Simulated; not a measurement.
Run report: CrRh, single-point calculation (part 1 of 2)

The run: single-point calculation of CrRh (P-6m2, 2 atoms in the cell). Method and program: DFT, PBEsol, plane waves, PAW.

The structure derives from a Materials Project entry. It belongs to a series of runs on one base structure; here: cone of 30 degrees at 0 of the way from GAMMA to K, PAW files. Figures and captions count atoms from 1; the log counts them from 0 in places.

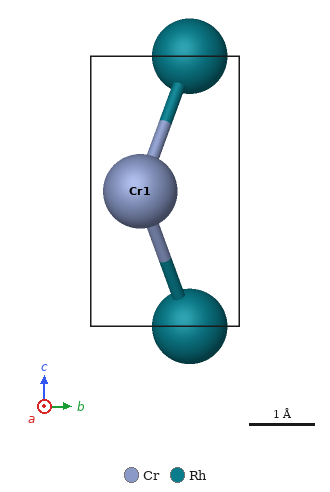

**Figure 1.** The input geometry (ball-and-stick view of the cell of the calculation, along the a axis; atoms are numbered from 1 in the order of the input). An atom can appear more than once, as a periodic image. Near neighbours in the periodic cell (some may lie outside the picture): Cr has 6 Cr at 2.67 Å and 6 Rh at 2.61 Å; Rh has 6 Cr at 2.61 Å and 6 Rh at 2.67 Å.

Input file:
```yaml
crystal:
  lattice:
    - [2.6729575399, 0.0, 0.0]
    - [-1.33647877, 2.3148491328, 0.0]
    - [0.0, 0.0, 4.219386]
  atoms:
    - { symbol: Cr, position: [0.6666666667, 0.3333333333, 0.5], spin: 3.0, spin_axis: [0.5, 0.0, 0.8660254] }
    - { symbol: Rh, position: [0.3333333333, 0.6666666667, 0.0], spin: 1.0, spin_axis: [0.5, 0.0, 0.8660254] }
magnetization:
  noncollinear: true
  spin_spiral: { q: [0.0, 0.0, 0.0] }
  spin_locking: { lock_directions: true }
kpoints:
  mp_grid: { grid: [15, 15, 6] }
scf:
  occupations: { method: fermi_dirac, width: 0.05 }
  lower_state_search: "off"
hamiltonian:
  xc: pbesol
  pseudopotentials: { kind: paw }
output:
  eigenvalues: false
```

Run on 2 threads of Arm Neoverse V2, 24 GiB of memory available, shared host.

Command:
```bash
dft run input.yaml --threads 2 --pin off --max-ram 5120MiB --backend cpu --events-out ev --progress --plain --runs-dir out
```

Log:
```
Warning: magnetization.spin_spiral: disabling space-group detection — beside a Hubbard shell, its report or a lock it is not worked out which of the operations that keep the spiral keep those too, and one that does not would average them into another order's, and files of the run's orbitals state none, so no spatial operation reduces the k-mesh or symmetrises the density; of a planar spiral with no Hubbard correction or report and no files of its own orbitals, on a mesh that holds points beside their negatives, k and −k, whose spinors are each other's conjugates with the components exchanged, are solved as one point, and the moment along z is held at nought; crystal.symmetry.detect: false solves the whole mesh
settings of this run that can trade accuracy for cost: output.eigenvalues: false. Do not mix this run's numbers with those of runs without the same settings; the input reference describes each key
Engine: dft, aarch64-unknown-linux-gnu
Pseudopotentials: kind: paw
Pseudopotential: Cr, paw, valence charge 14, recommended cutoff 420 eV (normal), Cr.paw
Pseudopotential: Rh, paw, valence charge 17, recommended cutoff 420 eV (normal), Rh.paw
Functional definition: PBEsol
  exchange = pbesol_x
  correlation = pbesol_c
Crystal: 2 atoms, lattice volume = 26.107 Å³
Basis set: ecut = 420 eV, 537 PW (Γ)
Bands: 40, of which v1, the nominal top of the filled ones, is band 31 counted from 1 (30 counted from 0)
Symmetry: 1 space group operations
k-points: 1350
Spin spiral: q = (0, 0, 0) of the reciprocal vectors; moments are told in the frame that turns with it, a site's in that at the site
Non-local potential: Cr, projectors of the file, l = 0: 3, l = 1: 2, l = 2: 3, l = 3: 1
Non-local potential: Rh, projectors of the file, l = 0: 3, l = 1: 2, l = 2: 2, l = 3: 1
PAW form: soft (Blöchl's): semilocal exchange-correlation on the pseudo side does not see the compensation charge
PAW frozen core: Cr, regenerated for the run's functional, and the local potential with it (the file was generated under x = pbe(κ = 0.804, μ = 0.2195149727645171), c = pbe(β = 0.06672455060314922))
PAW frozen core: Rh, regenerated for the run's functional, and the local potential with it (the file was generated under x = pbe(κ = 0.804, μ = 0.2195149727645171), c = pbe(β = 0.06672455060314922))
PAW one-centre angular grid: Cr, 590 points (default); XC on 64 Gauss nodes
PAW one-centre angular grid: Rh, 590 points (default); XC on 64 Gauss nodes
Initial density: superposition of atomic densities (chi_scale 0.1, normalization cell)
Starting moments: Σ|m| = 4 μB on 2 of 2 sites
Initial wavefunctions: pseudopotential atomic-orbital guess
Functional: x = pbesol(κ = 0.804, μ = 0.12345679012345678), c = pbesol(β = 0.046)
```

Timing: the run behind this (2 atoms in its input) needed 9.1 min of wall time on 2 threads of Arm Neoverse V2. The machine was shared, so the time is rough. The program was a development build.
